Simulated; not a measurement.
**Single-point calculation of YbIn2Ni (part 1 of 2)**

System: YbIn2Ni (Cmcm, 8 atoms in the cell).
Method: DFT PBE, scalar-relativistic, plane waves, PAW, spin-polarised.

The structure derives from an entry of the Crystallography Open Database. Figures and captions count atoms from 1; the log counts them from 0 in places.

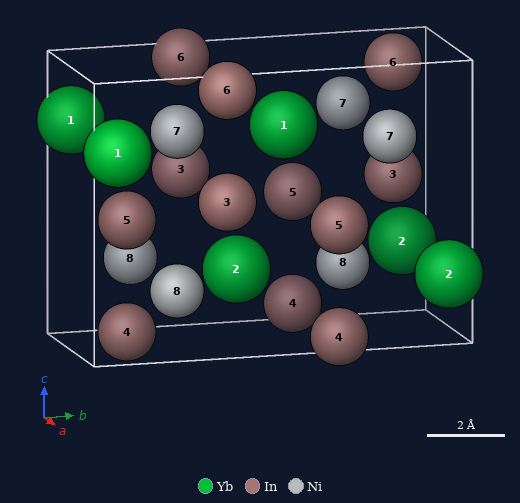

The structure (spheres-only view of the cell 2 times as large as that of the calculation, set on its symmetry axes, seen slightly off an axis; atoms are numbered from 1 in the order of the input). An atom can appear more than once, as a periodic image.

## Input
```yaml
crystal:
  lattice:
    - [2.16050419, -5.18215997, 0.0]
    - [2.16050419, 5.18215997, 0.0]
    - [0.0, 0.0, 7.60618678]
  atoms:
    - { symbol: Yb, position: [0.93779, 0.06221, 0.75] }
    - { symbol: Yb, position: [0.06221, 0.93779, 0.25] }
    - { symbol: In, position: [0.64803, 0.35197, 0.55237] }
    - { symbol: In, position: [0.35197, 0.64803, 0.05237] }
    - { symbol: In, position: [0.35197, 0.64803, 0.44763] }
    - { symbol: In, position: [0.64803, 0.35197, 0.94763] }
    - { symbol: Ni, position: [0.21878, 0.78122, 0.75], spin: 0.8 }
    - { symbol: Ni, position: [0.78122, 0.21878, 0.25], spin: 0.8 }
basis:
  ecutwfc: 420
kpoints:
  mp_grid: { grid: [4, 4, 4] }
hamiltonian:
  xc: pbe
scf:
  occupations: { method: gaussian, width: 0.1 }
  lower_state_search: "off"
output:
  forces: true
  stress: true
  eigenvalues: true
  populations: true
  hubbard: { sites: [{ species: Yb, l: f }] }
magnetization:
  spin_polarized: true
```

Run on 8 threads of Intel Xeon (Granite Rapids), 32 GiB of memory available, shared host.

Launched with:
```bash
dft run input.yaml --threads 8 --pin off --max-ram 14336MiB --backend cpu --events-out ev --progress --plain --runs-dir out
```

## What the program printed
```
Yb: projections on atomic orbitals take those of the free atom [Kr 4d10] 4f14 5s2 5p6 5d0 6s2, of charge +0.00 (hamiltonian.pseudopotentials.projection_atoms); the dataset's partial waves leave at most 1.5e-4 of an orbital's norm unspanned inside its sphere
Engine: dft, x86_64-unknown-linux-gnu
Pseudopotentials: kind: paw
Pseudopotential: Yb, paw, valence charge 24, recommended cutoff 420 eV (normal), Yb.paw
Pseudopotential: In, paw, valence charge 13, recommended cutoff 420 eV (normal), In.paw
Pseudopotential: Ni, paw, valence charge 18, recommended cutoff 420 eV (normal), Ni.paw
Functional definition: PBE
  parameter kappa = 0.804
  parameter beta = 0.06672455060314922
  exchange = pbe_x(kappa = kappa, mu = beta*pi^2/3)
  correlation = pbe_c(beta = beta)
Crystal: 8 atoms, lattice volume = 170.319 Å³
Basis set: ecut = 420 eV, 3339 PW (Γ), exchange–correlation on 80×80×108 points (8 copies of the dense FFT grid, shifted against one another)
Bands: 83, of which v1, the nominal top of the filled ones, is band 68 counted from 1 (67 counted from 0)
Symmetry: 8 space group operations
Space group: Cmcm (ITA 63), of the structure as read, at distance tolerance 5.5e-5 Å
Magnetic group: BNS 63.457 (UNI 555), of the structure as read, at distance tolerance 5.5e-5 Å
k-points: 21 of 64
Non-local potential: Yb, projectors of the file, l = 0: 3, l = 1: 2, l = 2: 2, l = 3: 3
Non-local potential: In, projectors of the file, l = 0: 2, l = 1: 2, l = 2: 2, l = 3: 2
Non-local potential: Ni, projectors of the file, l = 0: 3, l = 1: 2, l = 2: 3, l = 3: 1
PAW form: soft (Blöchl's): semilocal exchange-correlation on the pseudo side does not see the compensation charge
PAW one-centre angular grid: Yb, 590 points (default); XC on 64 Gauss nodes
PAW one-centre angular grid: In, 590 points (default); XC on 64 Gauss nodes
PAW one-centre angular grid: Ni, 590 points (default); XC on 64 Gauss nodes
Initial density: superposition of atomic densities (chi_scale 0.1, normalization cell)
Starting moments: Σ|m| = 1.6 μB on 2 of 8 sites
Initial wavefunctions: pseudopotential atomic-orbital guess
Functional: x = pbe(κ = 0.804, μ = 0.2195149727645171), c = pbe(β = 0.06672455060314922)
SCF iter   1: F=—  HF=-61669.675172 eV  |F-HF|=—  |Δ(HF+E_count)|=         —  Δρ=1.20e-1 (↑6.49e-2 ↓1.20e-1)  dr2=6.21e1  dr2_m=1.90e0  M=0.127 μB ∫|m|=0.220 μB  β_m=0.30  ethr=3.10e-3  ⟨swp⟩=6.1  Hψ=14944  notcnv=0  defer=17
preconditioner: auto → Kerker (q_TF=auto, 2.628 Å⁻¹)  [metal: Δε(μ)=0.018 eV  Ē_g=11.701 eV  σ=0.100 eV  W_gap=0.10  n_scr=54 (ndim 8)  ℏωp=30.6 eV  f_vac=0.000  D(μ)=44.38/eV (n_scr^D=930)]
spin=Collinear: Kerker preconditioning applied to the charge; magnetization (m = ρ↑ − ρ↓) channel mixes plain (no charge-response kernel on spin).
SCF iter   2: F=—  HF=-61671.233912 eV  |F-HF|=—  |Δ(HF+E_count)|=    1.56e0  Δρ=6.74e-2 (↑6.74e-2 ↓4.99e-2)  dr2=1.47e1  dr2_m=4.44e-1  M=0.361 μB ∫|m|=0.520 μB  β_m=0.30  ethr=3.10e-3  ⟨swp⟩=4.1  Hψ=9273  notcnv=0  defer=334
SCF iter   3: F=—  HF=-61664.770664 eV  |F-HF|=—  |Δ(HF+E_count)|=    6.46e0  Δρ=3.50e-2 (↑1.47e-2 ↓3.50e-2)  dr2=5.15e0  dr2_m=4.94e-1  M=0.165 μB ∫|m|=0.287 μB  β_m=0.30  ethr=3.10e-3  ⟨swp⟩=4.6  Hψ=8882  notcnv=0  defer=349
SCF iter   4: F=—  HF=-61665.861368 eV  |F-HF|=—  |Δ(HF+E_count)|=    1.09e0  Δρ=7.82e-2 (↑7.34e-2 ↓7.82e-2)  dr2=3.97e1  dr2_m=2.93e-1  M=0.161 μB ∫|m|=0.339 μB  β_m=0.30  ethr=3.10e-3  ⟨swp⟩=3.1  Hψ=5430  notcnv=0  defer=344
SCF iter   5: F=—  HF=-61665.281774 eV  |F-HF|=—  |Δ(HF+E_count)|=   5.80e-1  Δρ=5.99e-2 (↑5.99e-2 ↓5.70e-2)  dr2=1.76e1  dr2_m=1.12e-1  M=0.382 μB ∫|m|=0.577 μB  β_m=0.30  ethr=3.10e-3  ⟨swp⟩=2.6  Hψ=5273  notcnv=0  defer=318
SCF iter   6: F=—  HF=-61664.220936 eV  |F-HF|=—  |Δ(HF+E_count)|=    1.06e0  Δρ=3.99e-2 (↑2.01e-2 ↓3.99e-2)  dr2=6.15e0  dr2_m=1.86e-1  M=0.362 μB ∫|m|=0.500 μB  β_m=0.30  ethr=3.10e-3  ⟨swp⟩=3.0  Hψ=6806  notcnv=0  defer=346
SCF iter   7: F=—  HF=-61663.983214 eV  |F-HF|=—  |Δ(HF+E_count)|=   2.38e-1  Δρ=1.58e-2 (↑6.06e-3 ↓1.58e-2)  dr2=5.85e-1  dr2_m=7.76e-2  M=0.096 μB ∫|m|=0.223 μB  β_m=0.30  ethr=3.10e-3  ⟨swp⟩=2.0  Hψ=5475  notcnv=0  defer=344
SCF iter   8: F=—  HF=-61663.967294 eV  |F-HF|=—  |Δ(HF+E_count)|=   1.59e-2  Δρ=1.59e-2 (↑1.59e-2 ↓1.07e-2)  dr2=1.12e0  dr2_m=3.43e-2  M=0.120 μB ∫|m|=0.230 μB  β_m=0.30  ethr=4.30e-4  ⟨swp⟩=2.2  Hψ=5135  notcnv=0  defer=344
SCF iter   9: F=—  HF=-61663.969485 eV  |F-HF|=—  |Δ(HF+E_count)|=   2.19e-3  Δρ=2.22e-2 (↑1.38e-2 ↓2.22e-2)  dr2=2.08e0  dr2_m=4.32e-2  M=0.229 μB ∫|m|=0.334 μB  β_m=0.30  ethr=4.30e-4  ⟨swp⟩=2.2  Hψ=4674  notcnv=0  defer=356
SCF iter  10: F=—  HF=-61663.909079 eV  |F-HF|=—  |Δ(HF+E_count)|=   6.04e-2  Δρ=5.35e-3 (↑2.73e-3 ↓5.35e-3)  dr2=3.22e-2  dr2_m=1.90e-2  M=0.121 μB ∫|m|=0.209 μB  β_m=0.30  ethr=4.30e-4  ⟨swp⟩=2.0  Hψ=4481  notcnv=0  defer=356
Mixer restart at iter 10: flushing history
spin-set hold released at iteration 10 (site moments contracting): the magnetisation degrees of freedom join the quasi-Newton model from the next iteration; the mixer history was flushed
SCF iter  11: F=—  HF=-61663.911490 eV  |F-HF|=—  |Δ(HF+E_count)|=   2.41e-3  Δρ=4.20e-3 (↑4.20e-3 ↓1.69e-3)  dr2=1.07e-2  dr2_m=1.28e-2  M=0.106 μB ∫|m|=0.184 μB  β_m=0.44  ethr=2.36e-5  ⟨swp⟩=2.0  Hψ=6526  notcnv=0  defer=345
SCF iter  12: F=—  HF=-61663.916074 eV  |F-HF|=—  |Δ(HF+E_count)|=   4.58e-3  Δρ=5.72e-3 (↑2.99e-3 ↓5.72e-3)  dr2=1.01e-1  dr2_m=7.45e-3  M=0.098 μB ∫|m|=0.162 μB  β_m=0.29  ethr=7.89e-6  ⟨swp⟩=2.0  Hψ=6108  notcnv=0  defer=345  recentre
SCF iter  13: F=—  HF=-61663.923912 eV  |F-HF|=—  |Δ(HF+E_count)|=   7.84e-3  Δρ=6.17e-3 (↑3.20e-3 ↓6.17e-3)  dr2=1.14e-1  dr2_m=8.93e-3  M=0.052 μB ∫|m|=0.112 μB  β_m=0.19  ethr=7.89e-6  ⟨swp⟩=2.5  Hψ=5837  notcnv=0  defer=345
SCF iter  14: F=—  HF=-61663.912502 eV  |F-HF|=—  |Δ(HF+E_count)|=   1.14e-2  Δρ=1.55e-3 (↑1.26e-3 ↓1.55e-3)  dr2=2.13e-3  dr2_m=2.40e-3  M=0.052 μB ∫|m|=0.093 μB  β_m=0.67  ethr=7.89e-6  ⟨swp⟩=2.3  Hψ=6409  notcnv=0  defer=346
SCF iter  15: F=—  HF=-61663.914615 eV  |F-HF|=—  |Δ(HF+E_count)|=   2.11e-3  Δρ=2.56e-3 (↑1.91e-3 ↓2.56e-3)  dr2=3.19e-2  dr2_m=3.25e-4  M=0.016 μB ∫|m|=0.029 μB  β_m=0.75  ethr=1.56e-6  ⟨swp⟩=2.0  Hψ=5921  notcnv=0  defer=346  recentre
SCF iter  16: F=—  HF=-61663.913163 eV  |F-HF|=—  |Δ(HF+E_count)|=   1.45e-3  Δρ=1.01e-3 (↑5.50e-4 ↓1.01e-3)  dr2=4.23e-3  dr2_m=1.42e-4  M=0.015 μB ∫|m|=0.020 μB  β_m=0.58  ethr=1.56e-6  ⟨swp⟩=2.0  Hψ=5622  notcnv=0  defer=346
SCF iter  17: F=—  HF=-61663.912975 eV  |F-HF|=—  |Δ(HF+E_count)|=   1.88e-4  Δρ=2.96e-4 (↑2.96e-4 ↓8.89e-5)  dr2=5.29e-5  dr2_m=5.46e-5  M=0.010 μB ∫|m|=0.013 μB  β_m=0.79  ethr=1.56e-6  ⟨swp⟩=1.6  Hψ=3405  notcnv=0  defer=346
SCF iter  18: F=—  HF=-61663.913214 eV  |F-HF|=—  |Δ(HF+E_count)|=   2.40e-4  Δρ=1.78e-4 (↑5.63e-5 ↓1.78e-4)  dr2=6.51e-5  dr2_m=1.04e-5  M=0.003 μB ∫|m|=0.006 μB  β_m=0.87  ethr=3.89e-8  ⟨swp⟩=2.0  Hψ=5913  notcnv=0  defer=346
SCF iter  19: F=—  HF=-61663.913209 eV  |F-HF|=—  |Δ(HF+E_count)|=   5.68e-6  Δρ=8.78e-5 (↑6.23e-5 ↓8.78e-5)  dr2=2.42e-5  dr2_m=1.79e-6  M=0.002 μB ∫|m|=0.003 μB  β_m=0.74  ethr=3.89e-8  ⟨swp⟩=2.0  Hψ=5693  notcnv=0  defer=346
SCF iter  20: F=—  HF=-61663.913207 eV  |F-HF|=—  |Δ(HF+E_count)|=   2.15e-6  Δρ=6.76e-5 (↑6.76e-5 ↓4.55e-5)  dr2=1.39e-5  dr2_m=2.81e-7  M=-0.001 μB ∫|m|=0.001 μB  β_m=0.64  ethr=1.78e-8  ⟨swp⟩=2.0  Hψ=4726  notcnv=0  defer=346
SCF iter  21: F=—  HF=-61663.913207 eV  |F-HF|=—  |Δ(HF+E_count)|=   9.22e-8  Δρ=4.15e-5 (↑4.15e-5 ↓3.30e-5)  dr2=6.68e-6  dr2_m=3.25e-8  M=0.000 μB ∫|m|=0.001 μB  β_m=0.82  ethr=1.02e-8  ⟨swp⟩=1.1  Hψ=3135  notcnv=0  defer=346
SCF iter  22: F=—  HF=-61663.913206 eV  |F-HF|=—  |Δ(HF+E_count)|=   3.24e-7  Δρ=1.29e-5 (↑1.09e-5 ↓1.29e-5)  dr2=7.47e-7  dr2_m=8.34e-9  M=0.000 μB ∫|m|=0.000 μB  β_m=0.61  ethr=4.91e-9  ⟨swp⟩=2.0  Hψ=4339  notcnv=0  defer=346
SCF iter  23: F=—  HF=-61663.913206 eV  |F-HF|=—  |Δ(HF+E_count)|=   1.46e-7  Δρ=7.21e-6 (↑5.37e-6 ↓7.21e-6)  dr2=2.11e-7  dr2_m=1.83e-9  M=0.000 μB ∫|m|=0.000 μB  β_m=0.80  ethr=5.49e-10  ⟨swp⟩=2.0  Hψ=5216  notcnv=0  defer=346
iter 24 did not close the SCF: its close was put off for a magnetic moment that had not settled (scf_convergence_deferred on its scf_iter line)
SCF iter  24: F=-61663.913206 eV  HF=-61663.913206 eV  |F-HF|=1.21e-7  |Δ(HF+E_count)|=   5.36e-9  Δρ=4.40e-6 (↑3.90e-6 ↓4.40e-6)  dr2=8.91e-8  dr2_m=3.28e-10  M=0.000 μB ∫|m|=0.000 μB  β_m=0.66  ethr=7.35e-11  ⟨swp⟩=11.7  Hψ=17874  notcnv=0
SCF iter  25: F=-61663.913206 eV  HF=-61663.913206 eV  |F-HF|=4.74e-9  |Δ(HF+E_count)|=   1.04e-8  Δρ=9.16e-7 (↑8.03e-7 ↓9.16e-7)  dr2=4.93e-9  dr2_m=1.43e-11  M=0.000 μB ∫|m|=0.000 μB  ethr=6.55e-11  ⟨swp⟩=3.0  Hψ=12950  notcnv=0
WARN: the starting moments were not kept: the SCF closed with an absolute magnetisation of 2.0e-5 μB, where they sum to 1.6 μB in size (2 sites). That is at most 0.1 of that sum. Measured as dr2_m measures the in/out step, that magnetisation stands 3.6e-11 eV from none, at or under the dr2_threshold of 1.0e-7 eV: it is no larger than a step whose dr2_m would equal this threshold. The system may hold no moment; this SCF shows only that its start led to no more than that. To try another start: raise the starting moments (crystal.atoms[].spin, magnetization.per_species, magnetization.initial_magnetization, or on a non-collinear deck that types none of these the spinor_matrix: blocks that start its atoms; where the total moment is fixed, keep their sum and leave initial_magnetization as it is; typed ones take the place of any that the run laid by itself, positive ones on a crystal's lanthanoids without a Hubbard term where scf.initial_density.shell_occupations: [] is typed) or, if the notice of its spin-set hold's release reads "site moments contracting" or "site moments show no strong build", lengthen the hold (scf.mixing.spin_hold: { on: { confirm: 4 } }). Each may lead to a state that holds a moment. A second SCF, from the converged charge density, with the starting moments and any scf.initial_density.shell_occupations laid on it anew, would have followed, and was not run: the deck does not ask for one (magnetization.retry_lost_moments is false, the default). To let it run, set magnetization.retry_lost_moments: true and run the deck again, where that key's refused combinations let it; where memory then withholds it, that run's warning says so.
SCF 1 converged in 25 iterations: F = -61663.913206 eV  dr2 = 4.93e-9
  greatest PAW one-centre occupation: 1.001 electrons in one spin orbital (limit 2), on the Ni atom at site 7 (counted from 0), in its partial waves of l = 1
```

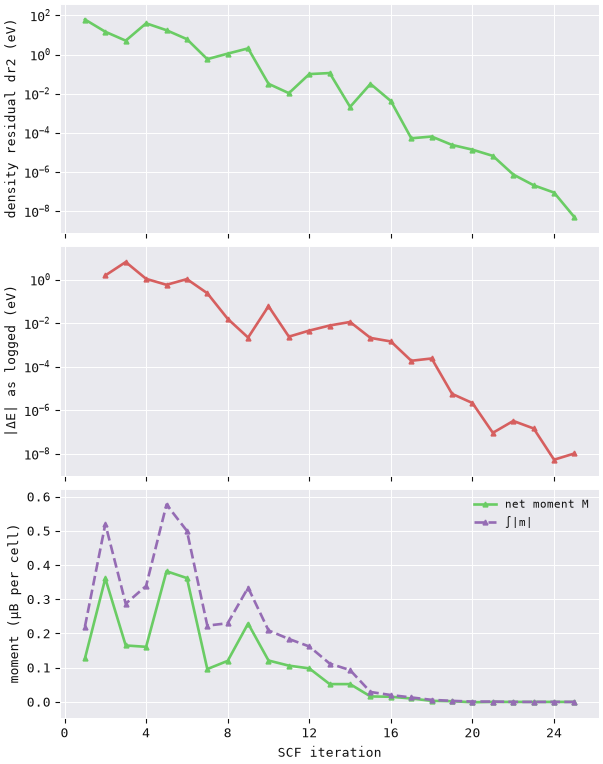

Convergence of the self-consistent field: density residual dr2, size of the energy change and magnetic moment against the SCF iteration. The residual falls unevenly and jumps up by a factor of two or more 3 times on the way down. The net moment goes from 0.1 to 0.0 μB per cell, and ∫|m| falls to zero.

Cost: the PBE single point behind this (8 atoms in its input) took 9.4 s on 8 threads of Intel Xeon 6975P-C (Granite Rapids). The machine was shared with other jobs. The program was a development build.
